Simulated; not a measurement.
System: GdNi2As2, space group I4/mmm.

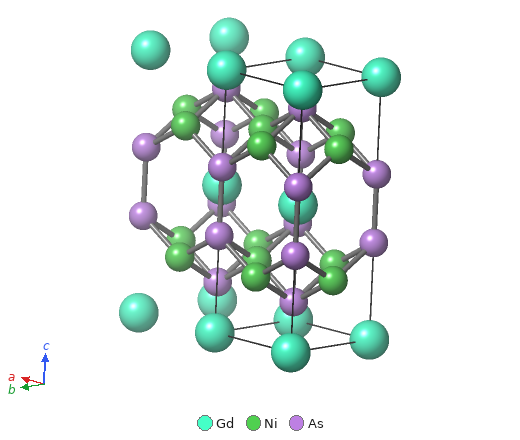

The structure (gadolinium teal, nickel green, arsenic purple). 2×1×1 conventional cells are drawn. Some periodic images of atoms are drawn too.

```cif
data_structure
_symmetry_space_group_name_H-M 'P 1'
_symmetry_Int_Tables_number 1
_cell_length_a 5.7141
_cell_length_b 5.7141
_cell_length_c 5.7141
_cell_angle_alpha 138.690
_cell_angle_beta 138.690
_cell_angle_gamma 59.849
_cell_volume 80.48
loop_
_atom_site_label
_atom_site_type_symbol
_atom_site_fract_x
_atom_site_fract_y
_atom_site_fract_z
_atom_site_occupancy
Gd1 Gd 0.00000 0.00000 0.00000 1
Ni2 Ni 0.75000 0.25000 0.50000 1
Ni3 Ni 0.25000 0.75000 0.50000 1
As4 As 0.36936 0.36936 0.00000 1
As5 As 0.63064 0.63064 0.00000 1
```

Computed with an electronic-structure code: PBEsol with U = 6 eV on Gd f; plane-wave spin-polarised DFT, collinear, default PAW files, self-consistent single point. Run with cutoff 420 eV, 12×12×12 k-mesh, Fermi-Dirac occupations, smearing width 0.1 eV, initial order ferri ++-, supercell matrix ([1, 0, 0], [0, 1, 0], [0, 0, 1]), start orbitals atoms, PAW set soft 2, starting moments 7 1 -1 0 0 μB. The run is spin-polarised. Functional: PBEsol with U = 6 eV on Gd f. The cell is a computed entry of a database, at its computed volume; whether it is the phase that this substance takes at low temperature was not checked, so the results belong to this structure alone. The 4f shell is half filled, so it carries no orbital moment to first order.

Q: Predict the site moment.

By Hund's rule a half-filled 4f shell holds seven parallel spins, so Gd carries about 7 μB. The site moments add up to 6.99 μB, near the cell's 7.07 μB; the rest lies between the atoms. Symmetry leaves 3 kinds of site among the 5 atoms, and equivalent atoms carry values of equal size. Of the site moment by atom, the largest in size is 7.08 μB, on Gd1.

Site moment by atom:

```
atom  site moment (μB)
 Gd1              7.08
 Ni2             -0.03
 Ni3             -0.03
 As4             -0.02
 As5             -0.02
```

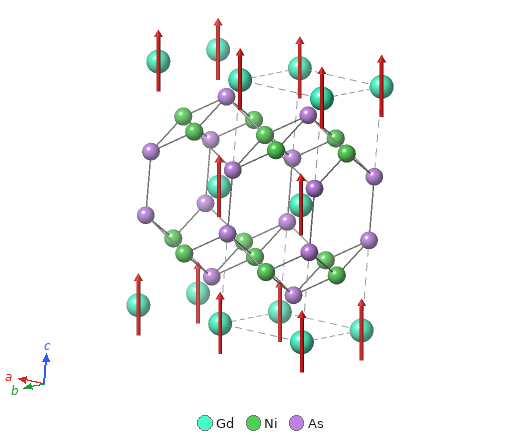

Site moment as arrows, the longest 7.08 μB. Up and down stand for the sign. Arrows give size and sign along the axis of quantisation, drawn up and down the page. 2×1×1 conventional cells are drawn.

The run (SCF, PBEsol+U, spin-polarised, GdNi2As2, 5 atoms, k-mesh 12×12×12, cutoff 420 eV) took 2.1 min on 4 threads of Arm Neoverse V1, shared host.

[Logs and program files are shortened in this print: banners, set-up blocks, solver, clock and traceback lines can be left out without a mark of their own.]

[Logs are printed without paths, hosts, clocks, repeated set-up lines and the standing remarks that a program may print on its own settings, such as how far it seeks lower states.]

[Hosts, paths, dates, database ids (printed as entryN), source tags and the programs' standing remarks are cut or masked in the printed files.]

[Where a cell is said to come from a database of computed structures, the database is the Materials Project.]
